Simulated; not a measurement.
# Geometry relaxation, with input and output: PbSi$_{24}$C$_{23}$ (charge −1) (part 1 of 5)

System: PbSi$_{24}$C$_{23}$ (defect cell, 48 atoms in the cell, total charge −1).
Method: DFT, PBE, plane-wave PAW, default files, scalar-relativistic, spin-polarised.

The structure derives from an entry of the Crystallography Open Database. It belongs to a series of runs on one base structure; here: Pb on a C site, charge -1, ions relaxed.

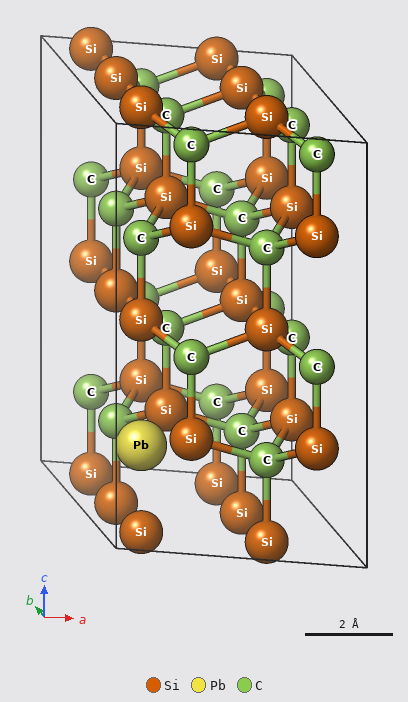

**Figure 1.** The starting structure (ball-and-stick view of the cell of the calculation, seen slightly off an axis). An atom can appear more than once, as a periodic image.

Results in brief

```csv
quantity,value
outcome,converged
electrons treated,203
free energy,−32924.0717 eV
Fermi energy,12.565 eV
net moment of the cell,0.00 μB
integrated absolute moment,0.00 μB
pressure,12.78 GPa
final volume,496.37 Å³
field gradient V_zz (10²¹ V/m²),"Si 0.38, Si 1.52, Si 0.37, Si 0.45, Si 0.40, Si −0.45, Si −0.79, Si −0.30 (the first 8 of 48 sites)"
largest force (length of the vector) at the end,0.014 eV/Å
hardware,"4 threads of INTEL XEON PLATINUM @ 2.10GHz (Emerald Rapids), 24 GiB of memory available, shared host"
wall time,10 min (CPU time 39 min)
peak memory,3.1 GiB
```

The electronic state found may not be the lowest one. Notes on the run: the field gradients leave out spin–orbit coupling; a screening estimate came out negative during mixing; some starting moments were not kept; the SCF threshold is looser than advised for the printed stress. The cell is charged and computed with a neutralising background, so its energy and pressure depend on the cell and aren't those of a real crystal. Spin–orbit coupling is left out, which matters for Pb.

The input
```yaml
crystal:
  lattice:
    - [6.152, 0.0, 0.0]
    - [-4.614, 7.991682426, 0.0]
    - [0.0, 0.0, 10.096]
  atoms:
    - { symbol: Si, position: [0.1666666666, 0.2222222222, 0.0] }
    - { symbol: Si, position: [0.1666666666, 0.2222222222, 0.5] }
    - { symbol: Si, position: [0.1666666666, 0.5555555556, 0.0] }
    - { symbol: Si, position: [0.1666666666, 0.5555555556, 0.5] }
    - { symbol: Si, position: [0.1666666666, 0.8888888889, 0.0] }
    - { symbol: Si, position: [0.1666666666, 0.8888888889, 0.5] }
    - { symbol: Si, position: [0.6666666666, 0.2222222222, 0.0] }
    - { symbol: Si, position: [0.6666666666, 0.2222222222, 0.5] }
    - { symbol: Si, position: [0.6666666666, 0.5555555556, 0.0] }
    - { symbol: Si, position: [0.6666666666, 0.5555555556, 0.5] }
    - { symbol: Si, position: [0.6666666666, 0.8888888889, 0.0] }
    - { symbol: Si, position: [0.6666666666, 0.8888888889, 0.5] }
    - { symbol: Si, position: [0.3333333334, 0.1111111111, 0.25] }
    - { symbol: Si, position: [0.3333333334, 0.1111111111, 0.75] }
    - { symbol: Si, position: [0.3333333334, 0.4444444444, 0.25] }
    - { symbol: Si, position: [0.3333333334, 0.4444444444, 0.75] }
    - { symbol: Si, position: [0.3333333334, 0.7777777778, 0.25] }
    - { symbol: Si, position: [0.3333333334, 0.7777777778, 0.75] }
    - { symbol: Si, position: [0.8333333334, 0.1111111111, 0.25] }
    - { symbol: Si, position: [0.8333333334, 0.1111111111, 0.75] }
    - { symbol: Si, position: [0.8333333334, 0.4444444444, 0.25] }
    - { symbol: Si, position: [0.8333333334, 0.4444444444, 0.75] }
    - { symbol: Si, position: [0.8333333334, 0.7777777778, 0.25] }
    - { symbol: Si, position: [0.8333333334, 0.7777777778, 0.75] }
    - { symbol: Pb, position: [0.1666666666, 0.2222222222, 0.2043858954], spin: 1.0 }
    - { symbol: C, position: [0.1666666666, 0.2222222222, 0.6925] }
    - { symbol: C, position: [0.1666666666, 0.5555555556, 0.1925] }
    - { symbol: C, position: [0.1666666666, 0.5555555556, 0.6925] }
    - { symbol: C, position: [0.1666666666, 0.8888888889, 0.1925] }
    - { symbol: C, position: [0.1666666666, 0.8888888889, 0.6925] }
    - { symbol: C, position: [0.6666666666, 0.2222222222, 0.1925] }
    - { symbol: C, position: [0.6666666666, 0.2222222222, 0.6925] }
    - { symbol: C, position: [0.6666666666, 0.5555555556, 0.1925] }
    - { symbol: C, position: [0.6666666666, 0.5555555556, 0.6925] }
    - { symbol: C, position: [0.6666666666, 0.8888888889, 0.1925] }
    - { symbol: C, position: [0.6666666666, 0.8888888889, 0.6925] }
    - { symbol: C, position: [0.3333333334, 0.1111111111, 0.4425] }
    - { symbol: C, position: [0.3333333334, 0.1111111111, 0.9425] }
    - { symbol: C, position: [0.3333333334, 0.4444444444, 0.4425] }
    - { symbol: C, position: [0.3333333334, 0.4444444444, 0.9425] }
    - { symbol: C, position: [0.3333333334, 0.7777777778, 0.4425] }
    - { symbol: C, position: [0.3333333334, 0.7777777778, 0.9425] }
    - { symbol: C, position: [0.8333333334, 0.1111111111, 0.4425] }
    - { symbol: C, position: [0.8333333334, 0.1111111111, 0.9425] }
    - { symbol: C, position: [0.8333333334, 0.4444444444, 0.4425] }
    - { symbol: C, position: [0.8333333334, 0.4444444444, 0.9425] }
    - { symbol: C, position: [0.8333333334, 0.7777777778, 0.4425] }
    - { symbol: C, position: [0.8333333334, 0.7777777778, 0.9425] }
magnetization:
  spin_polarized: true
total_charge: -1
kpoints:
  mp_grid: { grid: [4, 3, 2] }
scf:
  occupations: { method: fermi_dirac, width: 0.01 }
hamiltonian:
  xc: pbe
  pseudopotentials: { kind: paw }
output:
  forces: true
  stress: true
  populations: true
  efg: { contact_densities: true }
  write_density: true
  write_potential: true
  elf: true
  volumetric_format: npy
relax:
  f_tol: 0.03
  max_steps: 40
```

Run as:
```bash
dft run input.yaml --threads 4 --pin off --max-ram 10240MiB --backend cpu --events-out ev --progress --plain --runs-dir out
```

What the program printed
```
Warning: output.stress: scf.convergence.dr2_threshold = 1e-7 eV (the SCF's general default) is looser than the 4.8e-9 eV advised for a printed stress (1e-10 eV for each atom of the cell: 48). What an SCF threshold leaves in a stress goes as its square root, and in the free energy as the threshold itself, and one threshold admits the most on a small cell: of the crystals measured, under no hybrid functional and no lock of the moments, on runs that ended without the residual-converged pass, on stresses that held no estimate of that error, the worst erred by over 100 MPa in a component at 1e-7 eV an atom and by under 5 at 1e-10. Every solve of this run answers to scf.convergence.dr2_threshold, and the tensor of one is reported: a single SCF on the reported geometry and on this run's grids (its basis.xc_grid and basis.ecutrho_ratio typed), with scf.convergence.dr2_threshold at 4.8e-9 eV or tighter, prints it and tightens no other solve. Else set scf.convergence.dr2_threshold to 4.8e-9 eV or tighter. The threshold is an SCF's pass mark: one that does not reach it within its budget of iterations ends unconverged, or closes short of it on a stop that the run arms, and scf.convergence.dr2_threshold's page says what that costs each kind of run
Pb: output.efg is read without spin–orbit coupling, which moves field gradients at and beside such atoms by some per cent and up to a factor of two; PAW files take it under magnetization.noncollinear and magnetization.spin_orbit
Engine: dft, x86_64-unknown-linux-gnu
Pseudopotentials: kind: paw
Pseudopotential: Si, paw, valence charge 4, recommended cutoff 420 eV (normal), Si.paw
Pseudopotential: Pb, paw, valence charge 14, recommended cutoff 420 eV (normal), Pb.paw
Pseudopotential: C, paw, valence charge 4, recommended cutoff 420 eV (normal), C.paw
Functional definition: PBE
  parameter kappa = 0.804
  parameter beta = 0.06672455060314922
  exchange = pbe_x(kappa = kappa, mu = beta*pi^2/3)
  correlation = pbe_c(beta = beta)
Crystal: 48 atoms, lattice volume = 496.368 Å³
Basis set: ecut = 420 eV, 9697 PW (Γ), exchange–correlation on 90×128×144 points (8 copies of the dense FFT grid, shifted against one another)
Bands: 150, of which v1, the nominal top of the filled ones, is band 102 counted from 1 (101 counted from 0)
Symmetry: 1 space group operations
Space group: P1 (ITA 1), of the structure as read, at distance tolerance 7.9e-5 Å
Magnetic group: BNS 1.1 (UNI 1), of the structure as read, at distance tolerance 7.9e-5 Å
k-points: 14 of 24 (time reversal used)
Non-local potential: Si, projectors of the file, l = 0: 2, l = 1: 2, l = 2: 2
Non-local potential: Pb, projectors of the file, l = 0: 2, l = 1: 2, l = 2: 2, l = 3: 2
Non-local potential: C, projectors of the file, l = 0: 2, l = 1: 2, l = 2: 1
PAW form: soft (Blöchl's): semilocal exchange-correlation on the pseudo side does not see the compensation charge
PAW one-centre angular grid: Si, 110 points (default); XC on 64 Gauss nodes
PAW one-centre angular grid: Pb, 590 points (default); XC on 64 Gauss nodes
PAW one-centre angular grid: C, 110 points (default); XC on 64 Gauss nodes
Initial density: superposition of atomic densities (chi_scale 0.1, normalization cell)
Starting moments: Σ|m| = 1 μB on 1 of 48 sites
Initial wavefunctions: pseudopotential atomic-orbital guess
Functional: x = pbe(κ = 0.804, μ = 0.2195149727645171), c = pbe(β = 0.06672455060314922)
SCF iter   1: F=—  HF=-32946.933172 eV  |F-HF|=—  |Δ(HF+E_count)|=         —  Δρ=7.56e-2 (↑7.56e-2 ↓7.38e-2)  dr2=1.32e2  dr2_m=4.07e-1  M=0.065 μB ∫|m|=0.092 μB  β_m=0.30  ethr=3.10e-3  ⟨swp⟩=11.2  Hψ=26576  notcnv=0  defer=607
preconditioner: auto → Kerker (q_TF=auto, 2.351 Å⁻¹)  [metal: Δε(μ)=0.006 eV  Ē_g=13.334 eV  σ=0.010 eV  W_gap=0.15  n_scr=100 (ndim 8)  ℏωp=23.7 eV  f_vac=0.000  D(μ)=10.70/eV (n_scr^D=58)]
spin=Collinear: Kerker preconditioning applied to the charge; magnetization (m = ρ↑ − ρ↓) channel mixes plain (no charge-response kernel on spin).
SCF iter   2: F=—  HF=-32922.248915 eV  |F-HF|=—  |Δ(HF+E_count)|=    2.47e1  Δρ=4.70e-2 (↑4.70e-2 ↓4.58e-2)  dr2=5.09e1  dr2_m=2.05e-1  M=0.034 μB ∫|m|=0.062 μB  β_m=0.30  ethr=3.10e-3  ⟨swp⟩=3.7  Hψ=8221  notcnv=0  defer=1108
SCF iter   3: F=—  HF=-32907.503144 eV  |F-HF|=—  |Δ(HF+E_count)|=    1.47e1  Δρ=1.57e-2 (↑1.53e-2 ↓1.57e-2)  dr2=2.71e0  dr2_m=1.03e-1  M=0.011 μB ∫|m|=0.046 μB  β_m=0.30  ethr=3.10e-3  ⟨swp⟩=4.8  Hψ=8730  notcnv=0  defer=1118
SCF iter   4: F=—  HF=-32907.234850 eV  |F-HF|=—  |Δ(HF+E_count)|=   2.68e-1  Δρ=6.16e-3 (↑5.34e-3 ↓6.16e-3)  dr2=3.34e-1  dr2_m=5.11e-2  M=0.010 μB ∫|m|=0.036 μB  β_m=0.30  ethr=1.34e-3  ⟨swp⟩=3.1  Hψ=6571  notcnv=0  defer=1126
SCF iter   5: F=—  HF=-32907.246464 eV  |F-HF|=—  |Δ(HF+E_count)|=   1.16e-2  Δρ=3.16e-3 (↑2.81e-3 ↓3.16e-3)  dr2=4.15e-2  dr2_m=2.58e-2  M=0.009 μB ∫|m|=0.024 μB  β_m=0.30  ethr=1.65e-4  ⟨swp⟩=3.2  Hψ=6326  notcnv=0  defer=1126
SCF iter   6: F=—  HF=-32907.267458 eV  |F-HF|=—  |Δ(HF+E_count)|=   2.10e-2  Δρ=1.99e-3 (↑1.99e-3 ↓1.61e-3)  dr2=8.77e-3  dr2_m=1.30e-2  M=0.007 μB ∫|m|=0.019 μB  β_m=0.30  ethr=2.05e-5  ⟨swp⟩=4.3  Hψ=6771  notcnv=0  defer=1126
Mixer restart at iter 6: flushing history
spin-set hold released at iteration 6 (site moments contracting): the magnetisation degrees of freedom join the quasi-Newton model from the next iteration; the mixer history was flushed
SCF iter   7: F=—  HF=-32907.267224 eV  |F-HF|=—  |Δ(HF+E_count)|=   2.34e-4  Δρ=1.40e-3 (↑1.40e-3 ↓1.11e-3)  dr2=3.37e-3  dr2_m=6.52e-3  M=0.006 μB ∫|m|=0.016 μB  β_m=0.63  ethr=4.32e-6  ⟨swp⟩=2.1  Hψ=5438  notcnv=0  defer=1126
preconditioner: auto → Resta (q_TF=auto, 2.351 Å⁻¹)  ε∞=4.5  [insulator: Δε(μ)=0.159 eV  Ē_g=12.674 eV  σ=0.010 eV  W_gap=0.51  n_scr=100 (ndim 8)  ℏωp=23.7 eV  f_vac=0.000  D(μ)=5.71/eV (n_scr^D=24)  ε∞_Penn≈4.5]
spin=Collinear: Resta preconditioning applied to the charge; magnetization (m = ρ↑ − ρ↓) channel mixes plain (no charge-response kernel on spin).
SCF iter   8: F=—  HF=-32907.267539 eV  |F-HF|=—  |Δ(HF+E_count)|=   3.15e-4  Δρ=1.23e-4 (↑6.33e-5 ↓1.23e-4)  dr2=9.41e-5  dr2_m=2.29e-5  M=0.002 μB ∫|m|=0.005 μB  β_m=0.67  ethr=1.66e-6  ⟨swp⟩=2.9  Hψ=6416  notcnv=0  defer=1126
SCF iter   9: F=—  HF=-32907.267567 eV  |F-HF|=—  |Δ(HF+E_count)|=   2.84e-5  Δρ=3.02e-5 (↑2.55e-5 ↓3.02e-5)  dr2=1.25e-5  dr2_m=5.67e-7  M=0.001 μB ∫|m|=0.003 μB  β_m=0.76  ethr=1.11e-8  ⟨swp⟩=14.1  Hψ=39409  notcnv=0
SCF iter  10: F=-32907.267580 eV  HF=-32907.267578 eV  |F-HF|=1.33e-6  |Δ(HF+E_count)|=   1.13e-5  Δρ=1.03e-5 (↑1.03e-5 ↓9.21e-6)  dr2=1.85e-6  dr2_m=4.10e-8  M=0.001 μB ∫|m|=0.001 μB  ethr=6.15e-9  ⟨swp⟩=12.7  Hψ=31845  notcnv=0
WARN: the starting moments were not kept: the SCF closed with an absolute magnetisation of 1.3e-3 μB, where they sum to 1 μB in size (1 site). That is at most 0.1 of that sum. Measured as dr2_m measures the in/out step, that magnetisation stands 1.6e-8 eV from none, at or under the dr2_threshold of 2.3e-5 eV: it is no larger than a step whose dr2_m would equal this threshold. The system may hold no moment; this SCF shows only that its start led to no more than that. To try another start: raise the starting moments (crystal.atoms[].spin, magnetization.per_species, magnetization.initial_magnetization, or on a non-collinear deck that types none of these the spinor_matrix: blocks that start its atoms; where the total moment is fixed, keep their sum and leave initial_magnetization as it is; typed ones take the place of any that the run laid by itself, positive ones on a crystal's lanthanoids without a Hubbard term where scf.initial_density.shell_occupations: [] is typed) or, if the notice of its spin-set hold's release reads "site moments contracting" or "site moments show no strong build", lengthen the hold (scf.mixing.spin_hold: { on: { confirm: 4 } }). Each may lead to a state that holds a moment. A second SCF, from the converged charge density, with the starting moments and any scf.initial_density.shell_occupations laid on it anew, would have followed, and was not run: the deck does not ask for one (magnetization.retry_lost_moments is false, the default). To let it run, set magnetization.retry_lost_moments: true and run the deck again, where that key's refused combinations let it; where memory then withholds it, that run's warning says so.
SCF 1 converged in 10 iterations: F = -32907.267580 eV  dr2 = 1.85e-6
  greatest PAW one-centre occupation: 0.979 electrons in one spin orbital (limit 2), on the Pb atom at site 24 (counted from 0), in its partial waves of l = 2
relax step   1: F+E_penalty+E_count = -32907.26757963 eV  Δ(F+E_penalty+E_count) = +0.000e0 eV  max|allowed force component| = 2.521e1 eV/Å  Δτ_max = 0.0000 Å  (10 SCF iters, dr2 threshold 2.25e-5 eV, accepted)
Initial density: handed on by an earlier stage of this run
Starting moments: Σ|m| = 1 μB on 1 of 48 sites; this step starts from the density that it was given
Initial wavefunctions: those handed on with the density
iter 1 solved again at ethr=1.92e-4 eV; its pass at ethr=3.10e-3 eV (dr2=3.90e-1 eV) is discarded
SCF iter   1: F=—  HF=-32918.913412 eV  |F-HF|=—  |Δ(HF+E_count)|=         —  Δρ=4.83e-3 (↑4.63e-3 ↓4.83e-3)  dr2=4.00e-1  dr2_m=3.28e-3  M=-0.002 μB ∫|m|=0.012 μB  β_m=0.30  ethr=1.92e-4  ⟨swp⟩=2.0  Hψ=24051  notcnv=0  defer=1145
preconditioner: auto → Resta (q_TF=auto, 2.351 Å⁻¹)  ε∞=4.6  [insulator: Δε(μ)=0.112 eV  Ē_g=12.529 eV  σ=0.010 eV  W_gap=0.54  n_scr=100 (ndim 8)  ℏωp=23.7 eV  f_vac=0.000  D(μ)=4.94/eV (n_scr^D=22)  ε∞_Penn≈4.6]
spin=Collinear: Resta preconditioning applied to the charge; magnetization (m = ρ↑ − ρ↓) channel mixes plain (no charge-response kernel on spin).
SCF iter   2: F=—  HF=-32918.864873 eV  |F-HF|=—  |Δ(HF+E_count)|=   4.85e-2  Δρ=3.44e-3 (↑3.32e-3 ↓3.44e-3)  dr2=1.90e-1  dr2_m=1.67e-3  M=-0.002 μB ∫|m|=0.010 μB  β_m=0.64  ethr=1.92e-4  ⟨swp⟩=2.9  Hψ=3331  notcnv=0  defer=1145
SCF iter   3: F=—  HF=-32918.837551 eV  |F-HF|=—  |Δ(HF+E_count)|=   2.73e-2  Δρ=6.20e-4 (↑6.20e-4 ↓6.00e-4)  dr2=6.53e-3  dr2_m=1.53e-5  M=-0.001 μB ∫|m|=0.003 μB  β_m=0.82  ethr=9.36e-5  ⟨swp⟩=4.1  Hψ=6431  notcnv=0  defer=1156
SCF iter   4: F=—  HF=-32918.837413 eV  |F-HF|=—  |Δ(HF+E_count)|=   1.38e-4  Δρ=2.25e-4 (↑2.18e-4 ↓2.25e-4)  dr2=1.46e-3  dr2_m=8.10e-7  M=-0.001 μB ∫|m|=0.001 μB  β_m=0.75  ethr=3.21e-6  ⟨swp⟩=3.0  Hψ=8136  notcnv=0  defer=1156
SCF iter   5: F=—  HF=-32918.837071 eV  |F-HF|=—  |Δ(HF+E_count)|=   3.43e-4  Δρ=5.11e-5 (↑5.10e-5 ↓5.11e-5)  dr2=7.58e-5  dr2_m=6.03e-9  M=-0.001 μB ∫|m|=0.001 μB  β_m=0.88  ethr=7.20e-7  ⟨swp⟩=2.5  Hψ=5992  notcnv=0  defer=1156
SCF iter   6: F=-32918.837058 eV  HF=-32918.837061 eV  |F-HF|=3.30e-6  |Δ(HF+E_count)|=   9.35e-6  Δρ=1.48e-5 (↑1.47e-5 ↓1.48e-5)  dr2=5.81e-6  dr2_m=1.87e-9  M=-0.001 μB ∫|m|=0.001 μB  ethr=3.73e-8  ⟨swp⟩=12.6  Hψ=35858  notcnv=0
the starting moments were not kept: the SCF closed with an absolute magnetisation of 6.9e-4 μB, where they sum to 1 μB in size (1 site). That is at most 0.1 of that sum. Measured as dr2_m measures the in/out step, that magnetisation stands 1.0e-8 eV from none, at or under the dr2_threshold of 1.0e-4 eV: it is no larger than a step whose dr2_m would equal this threshold.
SCF 2 converged in 6 iterations: F = -32918.837058 eV  dr2 = 5.81e-6
[... from here on the iterations of each SCF are left out, up to the last one ...]
relax step   2: F+E_penalty+E_count = -32918.83705805 eV  Δ(F+E_penalty+E_count) = -1.157e1 eV  max|allowed force component| = 8.918e0 eV/Å  Δτ_max = 0.1950 Å  (6 SCF iters, dr2 threshold 1.00e-4 eV, accepted)
[... from here on the SCF iterations and repeated set-up lines of each step are left out, up to the last step ...]
SCF 3 converged in 14 iterations: F = -32923.093136 eV  dr2 = 2.82e-8
relax step   3: F+E_penalty+E_count = -32923.09313619 eV  Δ(F+E_penalty+E_count) = -4.256e0 eV  max|allowed force component| = 2.380e0 eV/Å  Δτ_max = 0.1948 Å  (14 SCF iters, dr2 threshold 1.00e-4 eV, accepted)
SCF 4 converged in 15 iterations: F = -32923.823977 eV  dr2 = 4.35e-10
relax step   4: F+E_penalty+E_count = -32923.82397718 eV  Δ(F+E_penalty+E_count) = -7.308e-1 eV  max|allowed force component| = 5.257e-1 eV/Å  Δτ_max = 0.1325 Å  (15 SCF iters, accepted)
SCF 5 converged in 12 iterations: F = -32923.983243 eV  dr2 = 1.69e-10
relax step   5: F+E_penalty+E_count = -32923.98324259 eV  Δ(F+E_penalty+E_count) = -1.593e-1 eV  max|allowed force component| = 4.898e-1 eV/Å  Δτ_max = 0.0964 Å  (12 SCF iters, accepted)
SCF 6 converged in 17 iterations: F = -32923.471375 eV  dr2 = 4.28e-10
relax step   6: F+E_penalty+E_count = -32923.47137480 eV  Δ(F+E_penalty+E_count) = +5.119e-1 eV  max|allowed force component| = 4.257e0 eV/Å  Δτ_max = 0.1928 Å  (17 SCF iters, rejected (line search))
SCF 7 converged in 11 iterations: F = -32924.054173 eV  dr2 = 1.33e-9
relax step   7: F+E_penalty+E_count = -32924.05417270 eV  Δ(F+E_penalty+E_count) = -7.093e-2 eV  max|allowed force component| = 4.940e-1 eV/Å  Δτ_max = 0.0400 Å  (11 SCF iters, accepted)
SCF 8 converged in 7 iterations: F = -32924.067019 eV  dr2 = 1.85e-8
relax step   8: F+E_penalty+E_count = -32924.06701869 eV  Δ(F+E_penalty+E_count) = -1.285e-2 eV  max|allowed force component| = 1.688e-1 eV/Å  Δτ_max = 0.0414 Å  (7 SCF iters, accepted)
SCF 9 converged in 6 iterations: F = -32924.071480 eV  dr2 = 1.84e-8
relax step   9: F+E_penalty+E_count = -32924.07147959 eV  Δ(F+E_penalty+E_count) = -4.461e-3 eV  max|allowed force component| = 3.264e-2 eV/Å  Δτ_max = 0.0118 Å  (6 SCF iters, accepted)
SCF iter   1: F=—  HF=-32924.071544 eV  |F-HF|=—  |Δ(HF+E_count)|=         —  Δρ=1.02e-4 (↑1.02e-4 ↓1.00e-4)  dr2=2.04e-4  dr2_m=4.10e-6  M=-0.000 μB ∫|m|=0.000 μB  β_m=0.30  ethr=1.04e-6  ⟨swp⟩=3.0  Hψ=8304  notcnv=0  defer=1152
preconditioner: auto → Resta (q_TF=auto, 2.351 Å⁻¹)  ε∞=4.7  [insulator: Δε(μ)=0.095 eV  Ē_g=12.327 eV  σ=0.010 eV  W_gap=0.98  n_scr=100 (ndim 8)  ℏωp=23.7 eV  f_vac=0.000  D(μ)=0.32/eV (n_scr^D=0)  ε∞_Penn≈4.7]
spin=Collinear: Resta preconditioning applied to the charge; magnetization (m = ρ↑ − ρ↓) channel mixes plain (no charge-response kernel on spin).
SCF iter   2: F=—  HF=-32924.071506 eV  |F-HF|=—  |Δ(HF+E_count)|=   3.85e-5  Δρ=6.92e-5 (↑6.92e-5 ↓6.86e-5)  dr2=8.46e-5  dr2_m=2.12e-6  M=-0.000 μB ∫|m|=0.000 μB  β_m=0.58  ethr=1.01e-7  ⟨swp⟩=2.0  Hψ=5042  notcnv=0  defer=1152
SCF iter   3: F=—  HF=-32924.071689 eV  |F-HF|=—  |Δ(HF+E_count)|=   1.83e-4  Δρ=1.30e-5 (↑1.29e-5 ↓1.30e-5)  dr2=2.22e-6  dr2_m=5.62e-8  M=-0.000 μB ∫|m|=0.000 μB  β_m=0.65  ethr=4.17e-8  ⟨swp⟩=2.0  Hψ=5122  notcnv=0  defer=1152
SCF iter   4: F=—  HF=-32924.071689 eV  |F-HF|=—  |Δ(HF+E_count)|=   1.94e-7  Δρ=3.48e-6 (↑3.48e-6 ↓3.45e-6)  dr2=1.83e-7  dr2_m=1.29e-9  M=-0.000 μB ∫|m|=0.000 μB  β_m=0.75  ethr=1.10e-9  ⟨swp⟩=2.0  Hψ=5623  notcnv=0  defer=1152
SCF iter   5: F=-32924.071689 eV  HF=-32924.071689 eV  |F-HF|=4.74e-9  |Δ(HF+E_count)|=   1.90e-8  Δρ=8.26e-7 (↑8.15e-7 ↓8.26e-7)  dr2=1.56e-8  dr2_m=4.08e-11  M=-0.000 μB ∫|m|=0.000 μB  ethr=4.93e-11  ⟨swp⟩=8.4  Hψ=22392  notcnv=0
the starting moments were not kept: the SCF closed with an absolute magnetisation of 5.1e-6 μB, where they sum to 1 μB in size (1 site). That is at most 0.1 of that sum. Measured as dr2_m measures the in/out step, that magnetisation stands 1.2e-12 eV from none, at or under the dr2_threshold of 1.0e-7 eV: it is no larger than a step whose dr2_m would equal this threshold.
SCF 10 converged in 5 iterations: F = -32924.071689 eV  dr2 = 1.56e-8
relax step  10: F+E_penalty+E_count = -32924.07168911 eV  Δ(F+E_penalty+E_count) = -2.095e-4 eV  max|allowed force component| = 1.363e-2 eV/Å  Δτ_max = 0.0020 Å  (5 SCF iters, accepted)
```
